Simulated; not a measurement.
## Run report: ZnF₂, field-gradient calculation

System: ZnF₂ (P4₂/mnm, 6 atoms in the cell).
Method: DFT, PBE, plane-wave PAW, default files, scalar-relativistic, no spin polarisation.

The structure derives from a Materials Project entry.

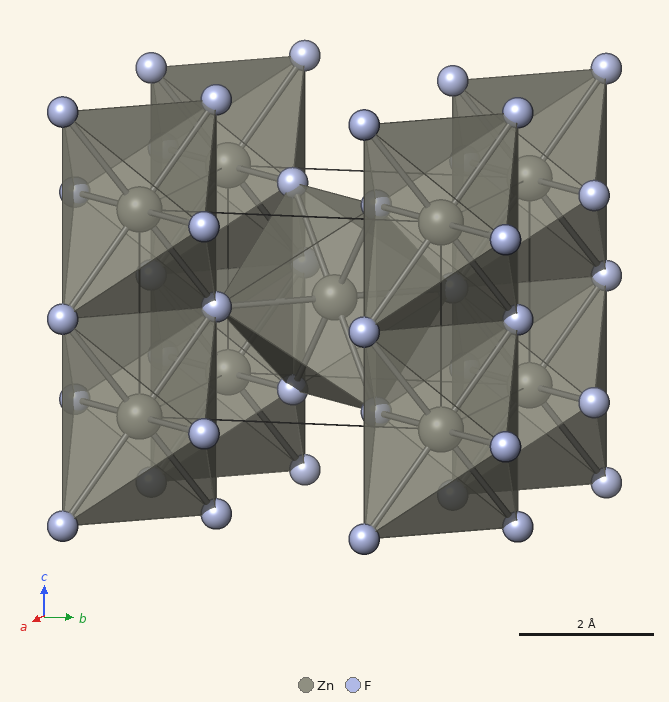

Figure 1. The input geometry (polyhedral view of the cell of the calculation, seen slightly off an axis; polyhedra are completed across the faces of the cell).

## Input
```yaml
crystal:
  lattice:
    - [4.70294417, 0.0, 0.0]
    - [0.0, 4.70294417, 0.0]
    - [0.0, 0.0, 3.13289021]
  atoms:
    - { symbol: Zn, position: [0.5, 0.5, 0.5] }
    - { symbol: Zn, position: [0.0, 0.0, 0.0] }
    - { symbol: F, position: [0.69686162, 0.69686162, 0.0] }
    - { symbol: F, position: [0.80313838, 0.19686162, 0.5] }
    - { symbol: F, position: [0.30313838, 0.30313838, 0.0] }
    - { symbol: F, position: [0.19686162, 0.80313838, 0.5] }
kpoints:
  mp_grid: { grid: [7, 7, 11] }
scf:
  occupations: { method: fermi_dirac, width: 0.01 }
hamiltonian:
  xc: pbe
  pseudopotentials: { kind: paw }
output:
  forces: true
  stress: true
  populations: true
  efg: { quadrupole_moments_barn: { Zn: 0.122 }, contact_densities: true }
```

Run on 1 thread of Arm Neoverse V2, 24 GiB of memory available, shared host.

Launched with:
```bash
dft run input.yaml --threads 1 --pin off --max-ram 3072MiB --backend cpu --events-out ev --progress --plain --runs-dir out
```

## The program's output
```
Engine: dft, aarch64-unknown-linux-gnu
Pseudopotentials: kind: paw
Pseudopotential: Zn, paw, valence charge 12, recommended cutoff 420 eV (normal), Zn.paw
Pseudopotential: F, paw, valence charge 7, recommended cutoff 420 eV (normal), F.paw
Functional definition: PBE
  parameter kappa = 0.804
  parameter beta = 0.06672455060314922
  exchange = pbe_x(kappa = kappa, mu = beta*pi^2/3)
  correlation = pbe_c(beta = beta)
Crystal: 6 atoms, lattice volume = 69.292 Å³
Basis set: ecut = 420 eV, 1379 PW (Γ), exchange–correlation on 64×64×48 points (8 copies of the dense FFT grid, shifted against one another)
Bands: 32, of which v1, the nominal top of the filled ones, is band 26 counted from 1 (25 counted from 0)
Symmetry: 16 space group operations
Space group: P42/mnm (ITA 136), of the structure as read, at distance tolerance 4.1e-5 Å
k-points: 60 of 539
Non-local potential: Zn, projectors of the file, l = 0: 2, l = 1: 2, l = 2: 3, l = 3: 1
Non-local potential: F, projectors of the file, l = 0: 2, l = 1: 2, l = 2: 1
PAW form: soft (Blöchl's): semilocal exchange-correlation on the pseudo side does not see the compensation charge
PAW one-centre angular grid: Zn, 590 points (default); XC on 64 Gauss nodes
PAW one-centre angular grid: F, 110 points (default); XC on 64 Gauss nodes
Initial density: superposition of atomic densities (neutral atoms: chi_scale 0, normalization atom), corrected by the library's trained network
Initial wavefunctions: pseudopotential atomic-orbital guess
Functional: x = pbe(κ = 0.804, μ = 0.2195149727645171), c = pbe(β = 0.06672455060314922)
SCF iter   1: F=—  HF=-9874.125179 eV  |F-HF|=—  |Δ(HF+E_count)|=         —  Δρ=8.89e-4  dr2=1.63e-4  ethr=1.77e-3  ⟨swp⟩=6.4  Hψ=8519  notcnv=0
preconditioner: auto → Resta (q_TF=auto, 2.601 Å⁻¹)  ε∞=4.9  [insulator: Δε(μ)=3.576 eV  Ē_g=16.230 eV  σ=0.010 eV  W_gap=1.00  n_scr=18 (ndim 8)  ℏωp=32.2 eV  f_vac=0.119  D(μ)=0.00/eV (n_scr^D=0)  ε∞_Penn≈4.9]
SCF iter   2: F=—  HF=-9874.126066 eV  |F-HF|=—  |Δ(HF+E_count)|=   8.87e-4  Δρ=4.52e-4  dr2=5.19e-5  ethr=3.13e-7  ⟨swp⟩=2.5  Hψ=4549  notcnv=0  defer=108
SCF iter   3: F=—  HF=-9874.126107 eV  |F-HF|=—  |Δ(HF+E_count)|=   4.03e-5  Δρ=2.41e-4  dr2=1.36e-5  ethr=9.99e-8  ⟨swp⟩=2.2  Hψ=3054  notcnv=0  defer=108
SCF iter   4: F=—  HF=-9874.126179 eV  |F-HF|=—  |Δ(HF+E_count)|=   7.24e-5  Δρ=5.91e-5  dr2=1.96e-6  ethr=2.61e-8  ⟨swp⟩=2.0  Hψ=3440  notcnv=0  defer=108
SCF iter   5: F=—  HF=-9874.126180 eV  |F-HF|=—  |Δ(HF+E_count)|=   8.90e-7  Δρ=3.36e-5  dr2=4.75e-7  ethr=3.77e-9  ⟨swp⟩=2.0  Hψ=3180  notcnv=0  defer=108
SCF iter   6: F=-9874.126180 eV  HF=-9874.126180 eV  |F-HF|=6.38e-8  |Δ(HF+E_count)|=   3.97e-8  Δρ=9.68e-6  dr2=4.35e-8  ethr=1.92e-10  ⟨swp⟩=5.5  Hψ=8449  notcnv=0
SCF 1 converged in 6 iterations: F = -9874.126180 eV  dr2 = 4.35e-8
  greatest PAW one-centre occupation: 0.995 electrons in one spin orbital (limit 2), on the Zn atom at site 1 (counted from 0), in its partial waves of l = 2
SCF converged after 6 iterations
Free energy (F): -9874.126180 eV
Harris-Foulkes:  -9874.126180 eV  (|F-HF|=6.38e-8)
Internal energy: -9874.126180 eV  (E = F + TS)
E sigma→0 (E₀):  -9874.126180 eV
Fermi energy:    5.552965 eV
--- Per-component energies (eV) ---
  E_band       = -101.417286
  E_kinetic    = 1088.303879
  E_local      = -5764.117430  (includes V_loc(G=0)·N_el)
  E_nonlocal   = 1544.342905
  E_hartree    = 2314.488913
  E_xc         = -588.870128
  E_vxc        = -507.293051  (∫ρ·V_xc dr)
  E_paw        = -4477.874908  (= ΣΔE_a)
  E_vpaw       = -1091.641576  (= ΣTr[D̂ρ^β])
  E_aug_tail   = 0.007492  (compensation charges beyond the density's cutoff)
  E_ewald      = -3990.406903
  E_smearing   = -0.000000  (= −TS)
  E_closure    = -0.000000  (closes the sum)
  Σ components = -9874.126180   (vs F -9874.126180, Δ=0.00e0)
--- Forces (eV/Å), atoms counted from 1 ---
  atom   1  Zn     0.00000000     0.00000000     0.00000000
  atom   2  Zn     0.00000000    -0.00000000     0.00000000
  atom   3  F      0.01688575     0.01688575     0.00000000
  atom   4  F     -0.01688575     0.01688575     0.00000000
  atom   5  F     -0.01688575    -0.01688575     0.00000000
  atom   6  F      0.01688575    -0.01688575     0.00000000
  max |Σ_I F_I| component: 3.47e-18 eV/Å
--- Stress (GPa, compression-positive) ---
        5.889487       0.000000       0.000000
        0.000000       5.889487       0.000000
        0.000000       0.000000       6.542908
  P = ⅓ Tr σ = 6.1073 GPa (61.073 kbar)
--- PAW observables at the nuclei: V_zz in 10²¹ V/m², potentials from the cell's mean, atoms counted from 1 ---
  atom   1  Zn V_zz =    +2.109277   η = 0.0276   by run symmetry: allowed   C_q = +6.2223 MHz
            electrostatic potential = -3942.347920 V   contact ρ = 166574.488777 e/Å³
  atom   2  Zn V_zz =    +2.109277   η = 0.0276   by run symmetry: allowed   C_q = +6.2223 MHz
            electrostatic potential = -3942.347920 V   contact ρ = 166574.488777 e/Å³
  atom   3  F  V_zz =    -8.965112   η = 0.4154   by run symmetry: allowed
            electrostatic potential = -737.613517 V   contact ρ = 3127.361094 e/Å³
  atom   4  F  V_zz =    -8.965112   η = 0.4154   by run symmetry: allowed
            electrostatic potential = -737.613517 V   contact ρ = 3127.361094 e/Å³
  atom   5  F  V_zz =    -8.965112   η = 0.4154   by run symmetry: allowed
            electrostatic potential = -737.613517 V   contact ρ = 3127.361094 e/Å³
  atom   6  F  V_zz =    -8.965112   η = 0.4154   by run symmetry: allowed
            electrostatic potential = -737.613517 V   contact ρ = 3127.361094 e/Å³
--- Band table (eV; the first three rows and the last of 60) ---
  k-point 0: bands = ["-18.0939", "-17.3224", "-17.3224", "-17.2807", "-2.4505", "-1.5918", "-0.8172", "-0.8172", "-0.7570", "0.3974", "0.3974", "0.5363", "0.6584", "0.7322", "0.7742", "0.7742", "0.8261", "1.2380", "1.7261", "2.1280", "2.2409", "2.2409", "2.6000", "3.4161", "3.4161", "3.7649", "7.3402", "13.1905", "13.4872", "13.4872", "17.2987", "17.3609"]
  k-point 1: bands = ["-18.0664", "-17.3185", "-17.3185", "-17.2841", "-2.3840", "-1.5640", "-0.8358", "-0.8358", "-0.7087", "0.2686", "0.4668", "0.4668", "0.6072", "0.7288", "0.7288", "0.7330", "0.8263", "1.4380", "1.5660", "2.1197", "2.2531", "2.2531", "2.5617", "3.3108", "3.3108", "3.7028", "7.6356", "13.2381", "13.7171", "13.7171", "17.3115", "17.3312"]
  k-point 2: bands = ["-17.9883", "-17.3081", "-17.3081", "-17.2974", "-2.1937", "-1.4898", "-0.8584", "-0.8584", "-0.5683", "-0.1884", "0.3931", "0.5651", "0.5651", "0.6614", "0.6614", "0.7289", "0.8180", "1.2753", "1.7296", "2.0966", "2.2733", "2.2733", "2.4547", "3.0634", "3.0634", "3.5155", "8.3988", "13.3317", "14.3402", "14.3402", "17.0486", "17.4341"]
  k-point 59: bands = ["-17.4978", "-17.4889", "-17.3147", "-17.3092", "-1.7037", "-1.6637", "-1.0050", "-0.9265", "-0.7170", "-0.5797", "-0.2918", "-0.2541", "0.5117", "0.5282", "0.8816", "0.8833", "1.1429", "1.1892", "2.1080", "2.1499", "2.2684", "2.3353", "2.3557", "2.5814", "2.9499", "3.2401", "11.9250", "12.0156", "14.9414", "15.3189", "16.0071", "16.4763"]
--- Löwdin populations: 6 sites ---
  site symbol       q [e]
     0     Zn     10.4511
     1     Zn     10.4511
     2      F      7.7140
     3      F      7.7140
     4      F      7.7140
     5      F      7.7140
  spilling = 0.004653 (of n_electrons = 52.000000)
```

## File populations.tsv
```
# site	symbol	l	j	q
# orbitals = lowdin
# n_electrons = 52.000000
# spilling = 0.004653
0	Zn	0_4S	-	0.461369
0	Zn	2_3D	-	9.989731
1	Zn	0_4S	-	0.461369
1	Zn	2_3D	-	9.989731
2	F	0_2S	-	1.943050
2	F	1_2P	-	5.770911
3	F	0_2S	-	1.943050
3	F	1_2P	-	5.770911
4	F	0_2S	-	1.943050
4	F	1_2P	-	5.770911
5	F	0_2S	-	1.943050
5	F	1_2P	-	5.770911
```

## Key numbers

```tsv
quantity	value
outcome	converged
space group (tolerance 0.01 Å)	P4₂/mnm (136)
electrons treated	52
free energy	−9874.1262 eV
Fermi energy	5.553 eV
gap on the k-point mesh	3.58 eV
pressure	6.11 GPa
field gradient V_zz (10²¹ V/m²)	Zn 2.11, Zn 2.11, F −8.97, F −8.97, F −8.97, F −8.97
largest force (length of the vector)	0.024 eV/Å
wall time	8.1 s
peak memory	0.41 GiB
```

## Notes

The cell is under a pressure of 6.1 GPa at this level, so it is not at its equilibrium volume.
